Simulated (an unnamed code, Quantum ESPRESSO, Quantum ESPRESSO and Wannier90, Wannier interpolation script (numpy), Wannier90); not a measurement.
**W: spin Hall conductivity from Wannier functions**

Aim: the intrinsic spin Hall conductivity of W and its change with filling.

Calculated with Quantum ESPRESSO and Wannier90; PBE, plane waves, spinors with spin–orbit coupling; Wannier interpolation.

### Step 1. Starting point

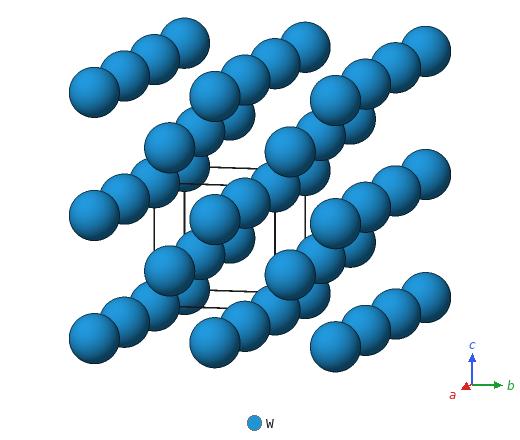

The cell as given, slightly off an axis (tungsten blue). 3×2×2 cells are drawn. This picture shows the conventional cell, with its axes. Some periodic images of atoms are drawn too.

The cell is taken from the Crystallography Open Database. 

### Step 2. Self-consistent run

Without spin–orbit coupling the spin Hall conductivity of a non-magnetic crystal vanishes, so the run uses two-component states. It also sets the energy scale for the windows of the Wannier step.

scf.in

```
&control
  calculation = 'scf', prefix = 'w', outdir = './tmp', pseudo_dir = './pseudo'
/
&system
  ibrav = 0, nat = 1, ntyp = 1
  ecutwfc = 63
  occupations = 'smearing', smearing = 'fd', degauss = 0.003675
  nbnd = 29
  noncolin = .true., lspinorb = .true.
/
&electrons
  conv_thr = 1e-09, mixing_beta = 0.4, mixing_mode = 'plain', electron_maxstep = 100
/
CELL_PARAMETERS angstrom
 -1.58234500 1.58234500 1.58234500
 1.58234500 -1.58234500 1.58234500
 1.58234500 1.58234500 -1.58234500
ATOMIC_SPECIES
 W 1.0 W.upf
ATOMIC_POSITIONS crystal
 W 0.00000000 0.00000000 0.00000000
K_POINTS automatic
 9 9 9 0 0 0
```

Run with:

```console
$ OMP_NUM_THREADS=1 mpirun -n 2 pw.x -nk 2 -in scf.in > scf.out
```

Log:

```text
[excerpt: banner, timings and solver notes left out]
Program PWSCF v.7.5 starts
     bravais-lattice index     =            0
     lattice parameter (alat)  =       5.1792  a.u.
     unit-cell volume          =     106.9449 (a.u.)^3
     number of atoms/cell      =            1
     number of atomic types    =            1
     number of electrons       =        14.00
     number of Kohn-Sham states=           29
     kinetic-energy cutoff     =      63.0000  Ry
     charge density cutoff     =     252.0000  Ry
     scf convergence threshold =      1.0E-09
     mixing beta               =       0.4000
     number of iterations used =            8  plain     mixing
     Exchange-correlation= PBE
                           (   1   4   3   4   0   0   0)
     Non magnetic calculation with spin-orbit
     celldm(1)=   5.179176  celldm(2)=   0.000000  celldm(3)=   0.000000
     celldm(4)=   0.000000  celldm(5)=   0.000000  celldm(6)=   0.000000
     crystal axes: (cart. coord. in units of alat)
               a(1) = (  -0.577350   0.577350   0.577350 )
               a(2) = (   0.577350  -0.577350   0.577350 )
               a(3) = (   0.577350   0.577350  -0.577350 )
     reciprocal axes: (cart. coord. in units 2 pi/alat)
               b(1) = ( -0.000000  0.866025  0.866025 )
               b(2) = (  0.866025 -0.000000  0.866025 )
               b(3) = (  0.866025  0.866025  0.000000 )
     PseudoPot. # 1 for W  read from file:
     ./pseudo/W.upf
     Pseudo is Norm-conserving + core correction, Zval = 14.0
     Generated using ONCVPSP code by D. R. Hamann
     atomic species   valence    mass     pseudopotential
     W                14.00     1.00000     W ( 1.00)
     48 Sym. Ops., with inversion, found
   Cartesian axes
     site n.     atom                  positions (alat units)
         1        W      tau(   1) = (   0.0000000   0.0000000   0.0000000  )
     number of k points=    35  Fermi-Dirac smearing, width (Ry)=  0.0037
                       cart. coord. in units 2pi/alat
        k(    1) = (   0.0000000   0.0000000   0.0000000), wk =   0.0013717
        k(    2) = (   0.0962250   0.0962250   0.0000000), wk =   0.0164609
        k(    3) = (   0.1924501   0.1924501   0.0000000), wk =   0.0164609
        k(    4) = (   0.2886751   0.2886751   0.0000000), wk =   0.0164609
        k(    5) = (   0.3849002   0.3849002   0.0000000), wk =   0.0164609
        k(    6) = (   0.1924501   0.0962250   0.0962250), wk =   0.0329218
        k(    7) = (   0.2886751   0.1924501   0.0962250), wk =   0.0658436
        k(    8) = (   0.3849002   0.2886751   0.0962250), wk =   0.0658436
[... cut ...]
    26.9778  26.9778  31.3535  31.3535  32.2615  32.2615  35.2067  35.2067
    41.9508  41.9508  43.2323  43.2323  46.0331
          k =-0.0000-0.0000 0.5774 (   884 PWs)   bands (ev):
   -51.2072 -51.2072 -22.8285 -22.8285 -13.2726 -13.2726 -13.1147 -13.1147
    18.0362  18.0362  18.1026  18.1026  23.0875  23.0875  23.7672  23.7672
    25.6535  25.6535  26.6553  26.6553  36.9465  36.9465  38.5783  38.5783
    38.8724  38.8724  44.1376  44.1376  47.9845
          k = 0.0000-0.0962 0.6736 (   898 PWs)   bands (ev):
   -51.1828 -51.1828 -22.8827 -22.8827 -13.3924 -13.3924 -13.1854 -13.1854
    17.4734  17.4734  17.7546  17.7546  23.5880  23.5880  24.3283  24.3283
    27.4905  27.4905  29.0721  29.0721  33.4967  33.4967  35.2601  35.2601
    41.3046  41.3046  44.3310  44.3310  45.4642
          k =-0.7698-0.0962-0.0962 (   895 PWs)   bands (ev):
   -51.1713 -51.1713 -22.9068 -22.9068 -13.4154 -13.4154 -13.2476 -13.2476
    17.2731  17.2731  17.3238  17.3238  23.7799  23.7799  26.7054  26.7054
    26.7195  26.7195  31.0608  31.0608  32.5073  32.5073  32.7073  32.7073
    41.8042  41.8042  44.5341  44.5350  44.6233
          k = 0.0000 0.0000 0.7698 (   880 PWs)   bands (ev):
   -51.1603 -51.1603 -22.9288 -22.9288 -13.3821 -13.3821 -13.3578 -13.3578
    16.8777  16.8777  16.9566  16.9566  26.1370  26.1370  26.7871  26.7871
    27.5955  27.5955  29.4788  29.4788  31.8689  31.8689  33.0054  33.0054
    39.6884  39.6884  45.1694  45.1697  45.5828
     the Fermi energy is    22.6628 ev
!    total energy              =    -152.00260004 Ry
     estimated scf accuracy    <          1.7E-11 Ry
     smearing contrib. (-TS)   =      -0.00064733 Ry
     internal energy E=F+TS    =    -152.00195271 Ry
     The total energy is F=E-TS. E is the sum of the following terms:
     one-electron contribution =     -15.53135247 Ry
     hartree contribution      =      16.06481704 Ry
     xc contribution           =     -33.26411938 Ry
     ewald contribution        =    -119.27129789 Ry
     convergence has been achieved in   9 iterations
     XML data file, charge density, pseudopotentials, collected wavefunctions
     Called by init_run:
     Called by electrons:
     Called by c_bands:
     Called by *egterg:
     Called by h_psi:
                                        0.00s GPU  (     738 calls)
     General routines
     Parallel routines
=------------------------------------------------------------------------------=
   JOB DONE.
=------------------------------------------------------------------------------=
=------------------------------------------------------------------------------=
   JOB DONE.
=------------------------------------------------------------------------------=
```

Elapsed: 16 s, on 2 MPI ranks of Arm Neoverse V2, shared host.

Numbers from this step:

```
Fermi energy : 22.66 eV
```

The run, held to time reversal, converged; its Fermi energy lies at 22.66 eV on this program's zero.

### Step 3. Reference path

A path that lies mostly off the mesh serves as the test of the interpolation.

bands.in

```
&control
  calculation = 'bands', prefix = 'w', outdir = './tmp', pseudo_dir = './pseudo', verbosity = 'low'
/
&system
  ibrav = 0, nat = 1, ntyp = 1
  ecutwfc = 63
  occupations = 'smearing', smearing = 'fd', degauss = 0.003675
  nbnd = 29
  noncolin = .true., lspinorb = .true.
/
&electrons
  conv_thr = 1e-09, mixing_beta = 0.4, mixing_mode = 'plain', electron_maxstep = 100, diago_full_acc = .true.
/
CELL_PARAMETERS angstrom
 -1.58234500 1.58234500 1.58234500
 1.58234500 -1.58234500 1.58234500
 1.58234500 1.58234500 -1.58234500
ATOMIC_SPECIES
 W 1.0 W.upf
ATOMIC_POSITIONS crystal
 W 0.00000000 0.00000000 0.00000000
K_POINTS crystal_b
6
 0.00000000 0.00000000 0.00000000 10
 0.50000000 -0.50000000 0.50000000 10
 0.00000000 -0.00000000 0.50000000 10
 0.00000000 0.00000000 0.00000000 10
 0.25000000 0.25000000 0.25000000 10
 0.50000000 -0.50000000 0.50000000 10
```

Run with:

```console
$ OMP_NUM_THREADS=1 mpirun -n 2 pw.x -nk 2 -in bands.in > bands.out
```

Log:

```text
[excerpt: banner, timings and solver notes left out]
[banner, memory and clock lines left out]
     bravais-lattice index     =            0
     lattice parameter (alat)  =       5.1792  a.u.
     unit-cell volume          =     106.9449 (a.u.)^3
     number of atoms/cell      =            1
     number of atomic types    =            1
     number of electrons       =        14.00
     number of Kohn-Sham states=           29
     kinetic-energy cutoff     =      63.0000  Ry
     charge density cutoff     =     252.0000  Ry
     Exchange-correlation= PBE
[...]
27.7263  27.7263  29.8001  29.8001  31.8666  31.8666  32.0082  32.0082
    39.4301  39.4301  45.4908  45.4908  45.5193
          k = 0.0000 0.8660 0.0000 (   904 PWs)   bands (ev):
   -51.1541 -51.1541 -22.9415 -22.9415 -13.3913 -13.3913 -13.3913 -13.3913
    16.7214  16.7214  16.7214  16.7214  27.5258  27.5258  27.5258  27.5258
    28.2505  28.2505  28.9965  28.9965  31.5846  31.5846  31.5846  31.5846
    38.7107  38.7107  45.7922  45.7922  45.7922
     XML data file, pseudopotentials, collected wavefunctions
                                        0.00s GPU  (    1212 calls)
                                        0.00s GPU  (    1212 calls)
```

It took 17 s on 2 MPI ranks; 34 s of CPU time.

### Step 4. Non-self-consistent run

This interface needs every point of a uniform mesh, without symmetry, and many empty states for the outer window.

nscf.in

```
&control
  calculation = 'nscf', prefix = 'w', outdir = './tmp', pseudo_dir = './pseudo', verbosity = 'low'
/
&system
  ibrav = 0, nat = 1, ntyp = 1
  ecutwfc = 63
  occupations = 'smearing', smearing = 'fd', degauss = 0.003675
  nbnd = 46
  noncolin = .true., lspinorb = .true.
  nosym = .true., noinv = .true.
/
&electrons
  conv_thr = 1e-09, mixing_beta = 0.4, mixing_mode = 'plain', electron_maxstep = 100, diago_full_acc = .true.
/
CELL_PARAMETERS angstrom
 -1.58234500 1.58234500 1.58234500
 1.58234500 -1.58234500 1.58234500
 1.58234500 1.58234500 -1.58234500
ATOMIC_SPECIES
 W 1.0 W.upf
ATOMIC_POSITIONS crystal
 W 0.00000000 0.00000000 0.00000000
K_POINTS crystal
216
 0.0000000000 0.0000000000 0.0000000000 0.00462963
 0.0000000000 0.0000000000 0.1666666667 0.00462963
 0.0000000000 0.0000000000 0.3333333333 0.00462963
 ... (the rest of the uniform mesh)
```

Run with:

```console
$ OMP_NUM_THREADS=1 mpirun -n 2 pw.x -nk 2 -in nscf.in > nscf.out
```

Log:

```text
[excerpt: banner, timings and solver notes left out]
[banner, memory and clock lines left out]
     bravais-lattice index     =            0
     lattice parameter (alat)  =       5.1792  a.u.
     unit-cell volume          =     106.9449 (a.u.)^3
     number of atoms/cell      =            1
     number of atomic types    =            1
     number of electrons       =        14.00
     number of Kohn-Sham states=           46
     kinetic-energy cutoff     =      63.0000  Ry
     charge density cutoff     =     252.0000  Ry
[...]
Dense  grid:     7155 G-vectors     FFT dimensions: (  27,  27,  27)
     The potential is recalculated from file :
     ./tmp/w.save/charge-density
     Starting wfcs are   20 randomized atomic wfcs +   26 random wfcs
     Band Structure Calculation
     End of band structure calculation
     Number of k-points >= 100: set verbosity='high' to print the bands.
     the Fermi energy is    22.7843 ev
     (compare with:    22.6628 eV, computed in scf)
     XML data file, pseudopotentials, collected wavefunctions
                                        0.00s GPU  (    5129 calls)
                                        0.00s GPU  (    5129 calls)
```

The job ended after 2.4 min (2 MPI ranks; 4.8 min of CPU time).

### Step 5. Overlaps, projections and spin matrices

Overlaps between neighbouring points give spreads and the position operator; the spin matrices serve the spin current.

pw2wan.in

```
&inputpp
  outdir = './tmp', prefix = 'w', seedname = 'w'
  write_mmn = .true., write_amn = .true., write_spn = .true., spn_formatted = .true.
/
```

Run with:

```console
$ OMP_NUM_THREADS=1 mpirun -n 2 pw2wannier90.x -in pw2wan.in > pw2wannier90.out
```

Log:

```text
[excerpt: banner, timings and solver notes left out]
[banner, memory and clock lines left out]
     Reading nscf_save data
     ./tmp/w.save/
     IMPORTANT: XC functional enforced from input :
     Exchange-correlation= PBE
                           (   1   4   3   4   0   0   0)
     Any further DFT definition will be discarded
     Please, verify this is what you really want
     Reading collected, re-writing distributed wavefunctions
      Spin CASE ( non-collinear )
  Wannier mode is: standalone
  -----------------
  *** Reading nnkp
  -----------------
[...]
0.000000    0.000000    0.000000  1  1  1    1.000000
[... cut ...]
  *** Compute  A projections
  Number of local k points =      216
  AMN calculated
  ---------------
  *** Compute  M
  ---------------
  Number of local k points =      216
  MMN calculated
  ------------------
  *** Compute  Spin
  ------------------
  Number of local k points =      216
  SPIN calculated
  *** Orbital terms are not computed
  *** SHC terms are not computed
  ----------------
  *** Write bands
  ----------------
  *** Plot info is not printed
  *** Parity info is not printed
  ------------
  *** Stop pp
  ------------
     Internal routines:
     Internal routines:
```

The job ended after 31 s (2 MPI ranks).

### Step 6. Wannier90

The subspace is chosen for smoothness across the zone with the frozen states kept; with no localisation steps the functions are the projections of the trial orbitals on that subspace.

w.win

```
num_wann = 18
num_bands = 38
exclude_bands = 1-8
dis_win_max = 64.8
dis_froz_max = 25.66
dis_num_iter = 40
dis_conv_tol = 1e-7
dis_mix_ratio = 0.8
num_iter = 0
conv_tol = 1e-6
conv_window = 4
num_print_cycles = 50
guiding_centres = true
spinors = true
spn_formatted = true
write_u_matrices = true
begin projections
f=0.000000,0.000000,0.000000:s;p;d
end projections
begin unit_cell_cart
ang
 -1.58234500 1.58234500 1.58234500
 1.58234500 -1.58234500 1.58234500
 1.58234500 1.58234500 -1.58234500
end unit_cell_cart
begin atoms_frac
W 0.00000000 0.00000000 0.00000000
end atoms_frac
mp_grid = 6 6 6
begin kpoints
 0.0000000000 0.0000000000 0.0000000000
 0.0000000000 0.0000000000 0.1666666667
 0.0000000000 0.0000000000 0.3333333333
 ... (the rest of the uniform mesh)
end kpoints
```

Run with:

```console
$ OMP_NUM_THREADS=1 mpirun -n 2 wannier90.x w > wannier90.out
```

Log:

```text
[excerpt: banners, tables of k-points and intermediate centres left out]
                                    SYSTEM
                                    ------
                              Lattice Vectors (Ang)
                    a_1    -1.582345   1.582345   1.582345
                    a_2     1.582345  -1.582345   1.582345
                    a_3     1.582345   1.582345  -1.582345
                   Unit Cell Volume:      15.84760  (Ang^3)
                        Reciprocal-Space Vectors (Ang^-1)
                    b_1     0.000000   1.985403   1.985403
                    b_2     1.985403   0.000000   1.985403
                    b_3     1.985403   1.985403   0.000000
 *----------------------------------------------------------------------------*
 |   Site       Fractional Coordinate          Cartesian Coordinate (Ang)     |
 +----------------------------------------------------------------------------+
 | w    1   0.00000   0.00000   0.00000   |    0.00000   0.00000   0.00000    |
 *----------------------------------------------------------------------------*
                                ------------
                                K-POINT GRID
                                ------------
[... cut ...]
 Final State
  WF centre and spread    1  (  0.000000, -0.000000, -0.000000 )     2.10177680
  WF centre and spread    2  ( -0.000000, -0.000000,  0.000000 )     2.10177680
  WF centre and spread    3  (  0.000000, -0.000000,  0.000000 )     2.26612442
  WF centre and spread    4  ( -0.000000, -0.000000,  0.000000 )     2.26612442
  WF centre and spread    5  (  0.000000, -0.000000, -0.000000 )     2.26623288
  WF centre and spread    6  (  0.000000, -0.000000,  0.000000 )     2.26623289
  WF centre and spread    7  ( -0.000000, -0.000000, -0.000000 )     2.26623289
  WF centre and spread    8  ( -0.000000,  0.000000, -0.000000 )     2.26623288
  WF centre and spread    9  (  0.000000,  0.000000,  0.000000 )     1.16642723
  WF centre and spread   10  ( -0.000000,  0.000000, -0.000000 )     1.16642723
  WF centre and spread   11  ( -0.000000, -0.000000, -0.000000 )     1.01160159
  WF centre and spread   12  ( -0.000000,  0.000000,  0.000000 )     1.01160159
  WF centre and spread   13  ( -0.000000, -0.000000, -0.000000 )     1.01160159
  WF centre and spread   14  ( -0.000000,  0.000000,  0.000000 )     1.01160159
  WF centre and spread   15  ( -0.000000,  0.000000, -0.000000 )     1.16642973
  WF centre and spread   16  ( -0.000000,  0.000000, -0.000000 )     1.16642973
  WF centre and spread   17  (  0.000000,  0.000000, -0.000000 )     1.01160275
  WF centre and spread   18  ( -0.000000, -0.000000,  0.000000 )     1.01160275
  Sum of centres and spreads (  0.000000, -0.000000,  0.000000 )    28.53605973
         Spreads (Ang^2)       Omega I      =    16.694801630
        ================       Omega D      =     0.002885651
                               Omega OD     =    11.838372451
    Final Spread (Ang^2)       Omega Total  =    28.536059733
 Writing checkpoint file w.chk... done
 *---------------------------------------------------------------------------*
 |                               PLOTTING                                    |
 *---------------------------------------------------------------------------*
 *===========================================================================*
 *===========================================================================*
 All done: wannier90 exiting
```

Wannier90's subspace iteration was stopped at its cap, which is common practice; the check of the interpolation is the first test of the model.

Read from the output:

```
gauge-invariant spread : 16.69 Å²
diagonal spread        : 0.002886 Å²
off-diagonal spread    : 11.84 Å²
total spread           : 28.54 Å²
```

(Continued in part 2 of 2.)

[Logs and program files are shortened in this print: banners, set-up blocks, solver, clock and traceback lines can be left out without a mark of their own.]

[Logs are printed without paths, hosts, clocks, repeated set-up lines and the standing remarks that a program may print on its own settings, such as how far it seeks lower states.]

[Hosts, paths, dates, database ids (printed as entryN), source tags and the programs' standing remarks are cut or masked in the printed files.]

[Where a cell is said to come from a database of computed structures, the database is the Materials Project.]

[Lattice constants of own cells that a recipe calls measured were typed without a cited source.]
